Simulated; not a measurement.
# Which axis? Three views of Al₂O₃

Al₂O₃ (space group R3̄, No. 148); a = 4.814 Å and c = 13.444 Å. Cell and atoms were relaxed with PBEsol.

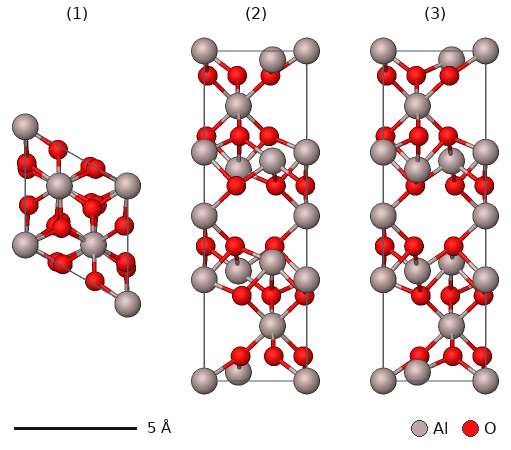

## Read from the plot

1. Which panel looks down c?

## Answers

1. Panel (1). Down c the outline of a hexagonal cell is a rhombus with angles of 60° and 120°, 4.81 Å on a side. The other two show rectangles of 4.17 by 13.44 Å, since a and b make an angle of 120° and so one of them is seen foreshortened.

Atoms that lie behind one another merge in such a view: the 46 balls drawn show at 36 places down a, 36 places down b and 24 places down c.

This is not the usual form of Al₂O₃, which has the space group R3̄c.

The run (cell relaxation, PBEsol, Al2O3, 10 atoms, k-mesh 6×6×6, cutoff 600 eV) took 9.4 s on 8 threads of Arm Neoverse V1, shared host.
